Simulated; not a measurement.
**Ga24Sb23B: single-point calculation (part 1 of 2)**

System: Ga24Sb23B (defect cell, 48 atoms in the cell).
Method: DFT PBE, scalar-relativistic, plane waves, PAW, spin-polarised.

The structure derives from a Materials Project entry.

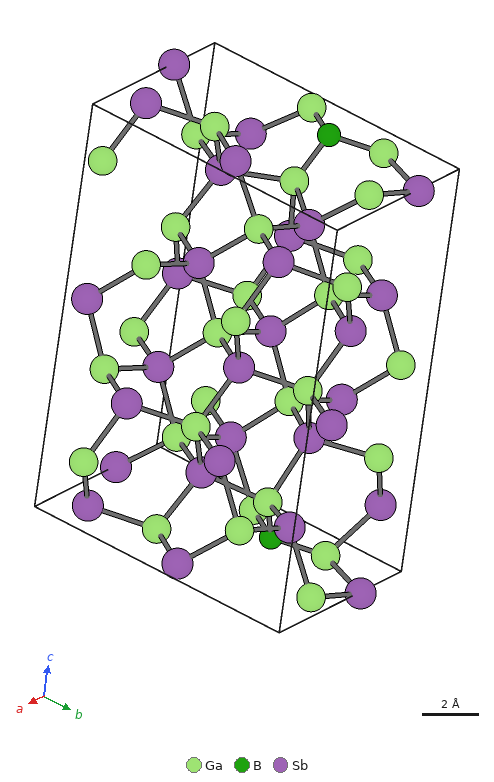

Fig. 1: The structure (ball-and-stick view of the cell of the calculation, seen slightly off an axis). An atom can appear more than once, as a periodic image. Near neighbours in the periodic cell (some may lie outside the picture): Ga has 1 B at 2.09 to 2.13 Å and 3 Sb at 2.73 to 2.78 Å; Ga has 4 Sb at 2.64 to 2.71 Å; B has 4 Ga at 2.09 to 2.13 Å; Sb has 4 Ga at 2.64 to 2.78 Å.

Key numbers:

- outcome: converged
- electrons treated: 660
- free energy: −240096.7507 eV
- Fermi energy: 7.499 eV
- gap on the k-point mesh: 0.04 eV
- net moment of the cell: 0.00 μB
- integrated absolute moment: 0.00 μB
- largest force (length of the vector): 0.024 eV/Å
- hardware: 8 threads of Arm Neoverse V2, 24 GiB of memory available, shared host
- wall time: 28 s (CPU time 3.5 min)
- peak memory: 4.3 GiB

Remarks:

Warnings of the run: the state was not tested for a lower one. The k-point mesh is coarse for a cell of this size, so the results may not be converged.

The input:
```yaml
crystal:
  lattice:
    - [6.480779, -3.741679, 7.132965]
    - [-6.480779, 3.741679, 7.132965]
    - [-6.480779, -11.225038, -7.132964]
  atoms:
    - { symbol: Ga, position: [0.1201880199, 0.4558651275, 7.3229e-05] }
    - { symbol: Ga, position: [0.583722589, 0.9225844867, 1.56559e-05] }
    - { symbol: Ga, position: [0.7475503376, 0.5913345199, 0.8366384913] }
    - { symbol: Ga, position: [0.253612498, 0.0881253835, 0.8380699527] }
    - { symbol: Ga, position: [0.4181039206, 0.7530744763, 0.6723473917] }
    - { symbol: Ga, position: [0.9185889066, 0.2565390013, 0.668405955] }
    - { symbol: Ga, position: [0.0819291989, 0.920181237, 0.5001894067] }
    - { symbol: Ga, position: [0.5818257426, 0.4200488018, 0.499951126] }
    - { symbol: Ga, position: [0.7457719357, 0.0807625653, 0.3277959656] }
    - { symbol: Ga, position: [0.2501975689, 0.58814289, 0.3316378757] }
    - { symbol: Ga, position: [0.4156276378, 0.2501819259, 0.1620452919] }
    - { symbol: Ga, position: [0.9110353719, 0.7547495502, 0.1635069226] }
    - { symbol: Ga, position: [0.1883440585, 0.7843534126, 0.0001241635] }
    - { symbol: Ga, position: [0.6747090244, 0.3363690621, 9.54025e-05] }
    - { symbol: Ga, position: [0.8463183327, 0.0026730706, 0.8361920441] }
    - { symbol: Ga, position: [0.3239400418, 0.5186036935, 0.868107576] }
    - { symbol: Ga, position: [0.5031377965, 0.1688894372, 0.6716610195] }
    - { symbol: Ga, position: [0.0022926711, 0.6648887268, 0.6690902461] }
    - { symbol: Ga, position: [0.1681073637, 0.3344700672, 0.5023340456] }
    - { symbol: Ga, position: [0.6657363705, 0.832158789, 0.497796058] }
    - { symbol: Ga, position: [0.8316335835, 0.4973101552, 0.3285700679] }
    - { symbol: Ga, position: [0.3332982003, -0.0041080174, 0.3310974919] }
    - { symbol: Ga, position: [0.4560392666, 0.6505850878, 0.1319903273] }
    - { symbol: Ga, position: [0.0100682339, 0.1665340438, 0.163934503] }
    - { symbol: B, position: [0.2683409627, 0.6009309112, 9.4872e-05] }
    - { symbol: Sb, position: [0.7717536856, 0.1040237399, 2.32653e-05] }
    - { symbol: Sb, position: [0.9455657382, 0.7709286946, 0.8409764402] }
    - { symbol: Sb, position: [0.4346616409, 0.2805643347, 0.8384119948] }
    - { symbol: Sb, position: [0.6065696256, 0.9368517577, 0.6701320431] }
    - { symbol: Sb, position: [0.1123609846, 0.4407277777, 0.6754959288] }
    - { symbol: Sb, position: [0.2716394429, 0.1036900959, 0.5005751449] }
    - { symbol: Sb, position: [0.7711640784, 0.6032051383, 0.4996109062] }
    - { symbol: Sb, position: [0.9364870588, 0.2667432939, 0.330063123] }
    - { symbol: Sb, position: [0.4368909432, 0.7652530799, 0.3245929505] }
    - { symbol: Sb, position: [0.596423208, 0.4423299581, 0.1618121353] }
    - { symbol: Sb, position: [0.1047166919, 0.9300881339, 0.1592145272] }
    - { symbol: Sb, position: [0.3457085351, 0.0063184448, 8.90519e-05] }
    - { symbol: Sb, position: [0.866358685, 0.5174564176, 8.25208e-05] }
    - { symbol: Sb, position: [0.0263470185, 0.197968979, 0.8401676993] }
    - { symbol: Sb, position: [0.5108344473, 0.6792822543, 0.8381793717] }
    - { symbol: Sb, position: [0.6866943778, 0.3556177742, 0.6688781541] }
    - { symbol: Sb, position: [0.1856855897, 0.854322198, 0.6685251304] }
    - { symbol: Sb, position: [0.3512588163, 0.5220384254, 0.5002871901] }
    - { symbol: Sb, position: [0.8509843967, 0.0217289761, 0.4998363369] }
    - { symbol: Sb, position: [0.0178849206, 0.6868254482, 0.3312711437] }
    - { symbol: Sb, position: [0.5171967751, 0.185892579, 0.3315904261] }
    - { symbol: Sb, position: [0.6727782615, 0.8411851961, 0.1619119064] }
    - { symbol: Sb, position: [0.1861877386, 0.3577835325, 0.1599131003] }
magnetization:
  spin_polarized: true
basis:
  ecutwfc: 420
  fft_grid_basis: typed
kpoints:
  mp_grid: { grid: [1, 1, 1] }
hamiltonian:
  xc: pbe
  pseudopotentials: { kind: paw }
scf:
  occupations: { method: gaussian, width: 0.05 }
  n_extra_bands: 18
output:
  forces: true
  stress: false
  eigenvalues: true
  bader: false
  write_density: false
  volumetric_format: npy
  populations: true
  band_densities:
    - { e_range: [-0.25, 0.25] }
    - { e_range: [-1.2, 0.0] }
    - { e_range: [0.0, 1.2] }
    - { e_range: [-0.05, 0.22] }
    - { e_range: [-0.27, -0.21] }
    - { e_range: [0.62, 0.88] }
    - { e_range: [-1.29, -1.04] }
  dos:
    e_range: [-30, 8]
    de: 0.02
    method: { smearing: { sigma: 0.03, scheme: gaussian } }
    projected: { site_lists: { B: [B], Ga: [Ga], Sb: [Sb] } }
checkpoint:
  read: start.run
  write: ck
  compress: false
  write_wavefunctions: false
  write_every: 100000
```

Run as:
```bash
dft run input.yaml --threads 8 --pin off --max-ram 16384MiB --backend cpu --events-out ev --progress --plain --runs-dir out
```

The program's output:
```
Warning: checkpoint.read: spin seed differs: saved 67a2d27c9606…, current 083a080d8c0e…; the loaded state replaces the seed-built initial guess (but the starting_ns of a DFT+U solve that opens without the state's occupation matrices), so the run may converge into the producing seed's basin, or, where the symmetry group that follows from this deck's starting moments and starting_ns does not hold the saved magnetisation, lose that magnetisation at its first build. Where atoms have moved since the state was saved, this difference can also decide whether moments are moved with them. A self-consistent run of this deck without the state starts from its starting moments and, under a DFT+U term, its starting_ns
scf.n_extra_bands = 18 over 330 filled bands (N_el = 660.0): the run solves 348 bands
Engine: dft, aarch64-unknown-linux-gnu
Pseudopotentials: kind: paw
Pseudopotential: Ga, paw, valence charge 13, recommended cutoff 420 eV (normal), Ga.paw
Pseudopotential: B, paw, valence charge 3, recommended cutoff 420 eV (normal), B.paw
Pseudopotential: Sb, paw, valence charge 15, recommended cutoff 420 eV (normal), Sb.paw
Functional definition: PBE
  parameter kappa = 0.804
  parameter beta = 0.06672455060314922
  exchange = pbe_x(kappa = kappa, mu = beta*pi^2/3)
  correlation = pbe_c(beta = beta)
Crystal: 48 atoms, lattice volume = 1383.738 Å³
Basis set: ecut = 420 eV, 27057 PW (Γ), exchange–correlation on 144×144×200 points (8 copies of the dense FFT grid, shifted against one another)
Bands: 348, of which v1, the nominal top of the filled ones, is band 330 counted from 1 (329 counted from 0)
Symmetry: 1 space group operations
Space group: P1 (ITA 1), of the structure as read, at distance tolerance 1.1e-4 Å
k-points: 1
Non-local potential: Ga, projectors of the file, l = 0: 2, l = 1: 2, l = 2: 3, l = 3: 1
Non-local potential: B, projectors of the file, l = 0: 2, l = 1: 2, l = 2: 1
Non-local potential: Sb, projectors of the file, l = 0: 2, l = 1: 2, l = 2: 2, l = 3: 2
PAW form: soft (Blöchl's): semilocal exchange-correlation on the pseudo side does not see the compensation charge
PAW one-centre angular grid: Ga, 590 points (default); XC on 64 Gauss nodes
PAW one-centre angular grid: B, 110 points (default); XC on 64 Gauss nodes
PAW one-centre angular grid: Sb, 590 points (default); XC on 64 Gauss nodes
Initial density: read from a saved state, or passed on in memory by an earlier SCF of this step, an earlier step, the calling program or the single point that the run made first
Stability of the state it starts from, as read at its close in the collinear treatment: not read negative (Ritz values of 1 − χ₀K, real part plus size of imaginary part, from 0.79 to 0.85, by its mixing steps under no symmetry); its run was given moments
Initial wavefunctions: pseudopotential atomic-orbital guess
Functional: x = pbe(κ = 0.804, μ = 0.2195149727645171), c = pbe(β = 0.06672455060314922)
iter 1 solved again at ethr=2.07e-7 eV; its pass at ethr=3.10e-3 eV (dr2=1.37e-3 eV) is discarded
SCF iter   1: F=—  HF=-240096.750302 eV  |F-HF|=—  |Δ(HF+E_count)|=         —  Δρ=5.56e-7 (↑5.13e-7 ↓5.56e-7)  dr2=2.90e-8  dr2_m=3.76e-10  M=-0.000 μB ∫|m|=0.000 μB  β_m=0.30  ethr=2.07e-7  ⟨swp⟩=3.0  Hψ=4720  notcnv=0
eigensolver tolerance schedule: the retry pair's looser diagonalisation over-reported the residual by 47161.03 of it (diagonalisation noise at an unbounded share of the residual, at the tolerance the schedule requests for it); recorded, not acted on — ethr = c·dr2/N_el stays at c = 1.0e-1
preconditioner: auto → Kerker (q_TF=auto, 2.412 Å⁻¹)  [metal: Δε(μ)=0.044 eV  Ē_g=11.876 eV  σ=0.050 eV  W_gap=0.46  n_scr=316 (ndim 8)  ℏωp=20.7 eV  f_vac=0.074  D(μ)=37.34/eV (n_scr^D=260)]
spin=Collinear: Kerker preconditioning applied to the charge; magnetization (m = ρ↑ − ρ↓) channel mixes plain (no charge-response kernel on spin).
SCF iter   2: F=—  HF=-240096.750665 eV  |F-HF|=—  |Δ(HF+E_count)|=   3.64e-4  Δρ=3.92e-7 (↑2.81e-7 ↓3.92e-7)  dr2=2.10e-8  dr2_m=3.05e-10  M=-0.000 μB ∫|m|=0.000 μB  β_m=0.39  ethr=4.40e-12  ⟨swp⟩=8.0  Hψ=3126  notcnv=0
SCF iter   3: F=-240096.750665 eV  HF=-240096.750665 eV  |F-HF|=6.93e-9  |Δ(HF+E_count)|=  2.91e-10  Δρ=3.15e-7 (↑2.31e-7 ↓3.15e-7)  dr2=1.63e-8  dr2_m=2.26e-10  M=-0.000 μB ∫|m|=0.000 μB  ethr=3.18e-12  ⟨swp⟩=1.0  Hψ=1404  notcnv=0
SCF 1 converged in 3 iterations: F = -240096.750665 eV  dr2 = 1.63e-8
  greatest PAW one-centre occupation: 0.995 electrons in one spin orbital (limit 2), on the Sb atom at site 37 (counted from 0), in its partial waves of l = 2
NSCF: frozen V_eff on 1 k-points
SCF converged after 3 iterations
Magnetization: -0.0003 μB (329.9998 up, 330.0002 down)
Absolute magnetization: 0.0004 μB (∫|ρ↑−ρ↓|, with the PAW one-centre terms)
Spin contamination: 0.0000 ħ² per cell (⟨S²⟩ above its minimum at these occupations)
Per-site moments (μB) at R_I (Å): [(-5.975133664124178e-7, 0.8627405118209691), (-1.1162245963913272e-6, 1.0872784033179606), (-1.5846712625435228e-6, 1.0954756083427812), (-1.7302269956663671e-6, 1.0984898928020264), (-1.2855206018706485e-6, 1.0962195141314022), (-1.034982470587137e-6, 1.0922901104473814), (-1.316367216446415e-6, 1.094348127933796), (-1.3190761083497909e-6, 1.0944000194320225), (-1.2889977527325594e-6, 1.0962209121498798), (-1.0352896602831566e-6, 1.0922159432504253), (-1.7287241416341277e-6, 1.0984701629106277), (-1.5900321099004976e-6, 1.095462018105862), (-1.9030900698311516e-6, 0.86819371115477), (-1.6935087991387256e-6, 1.0918682632883245), (-1.127496789505952e-6, 1.0938602894810587), (-7.744887055689767e-7, 0.8804489716659318), (-9.428747546712916e-7, 1.097839764884376), (-1.2417353010820124e-6, 1.0914846811644956), (-9.766158704671483e-7, 1.0960884412501137), (-9.793316014749609e-7, 1.096145694399893), (-9.440291226375891e-7, 1.0978299438580548), (-1.2412575925548523e-6, 1.091549744860658), (-7.70530172232844e-7, 0.8804364736455755), (-1.1294528761763276e-6, 1.0939687426309241), (-9.833932066188816e-6, 0.8627405118209691), (-6.704832237187959e-6, 1.0872784033179606), (-5.643943814896357e-6, 1.098978276586143), (-7.012871199655178e-6, 1.0984898928020264), (-4.533673899776718e-6, 1.1010211013845006), (-5.816815338036552e-6, 1.0914846811644956), (-4.407860856472395e-6, 1.0960884412501137), (-4.404333627358292e-6, 1.096145694399893), (-4.533084411881984e-6, 1.101006469088663), (-5.824230000290376e-6, 1.091549744860658), (-7.0133361022007275e-6, 1.0985756984475339), (-5.643335438732613e-6, 1.0990444406586113), (-7.0982925579590965e-6, 1.0921116185248085), (-7.984486148297081e-6, 1.0972444720641157), (-6.7074068546765185e-6, 1.0938602894810587), (-6.6054719084010115e-6, 1.0954756083427812), (-5.098939858098744e-6, 1.0943648470945129), (-5.691622898844867e-6, 1.0962195141314022), (-5.096425819856766e-6, 1.0944000194320225), (-5.093656753548501e-6, 1.094348127933796), (-5.100281644414928e-6, 1.0944008859316101), (-5.6878387425804904e-6, 1.0962209121498798), (-6.6047651828466645e-6, 1.095462018105862), (-6.701312953729797e-6, 1.0939687426309241)]
Free energy (F): -240096.750665 eV
Harris-Foulkes:  -240096.750665 eV  (|F-HF|=6.93e-9)
Internal energy: -240096.703985 eV  (E = F + TS)
E sigma→0 (E₀):  -240096.727325 eV
Entropy (-TS):   -0.046680 eV (-0.973 meV/atom)
Fermi energy:    7.499327 eV
--- Per-component energies (eV) ---
  E_band       = -6255.824203
  E_kinetic    = 7569.527485
  E_local      = -92728.898662  (includes V_loc(G=0)·N_el)
  E_nonlocal   = 18525.594414
  E_hartree    = 42621.419838
  E_xc         = -4863.250766
  E_vxc        = -3627.417958  (∫ρ·V_xc dr)
  E_paw        = -153037.378554  (= ΣΔE_a)
  E_vpaw       = -21237.476126  (= ΣTr[D̂ρ^β])
  E_aug_tail   = -0.002802  (compensation charges beyond the density's cutoff)
  E_ewald      = -58183.714939
  E_smearing   = -0.046680  (= −TS)
  E_closure    = 0.000000  (closes the sum)
  Σ components = -240096.750665   (vs F -240096.750665, Δ=0.00e0)
```
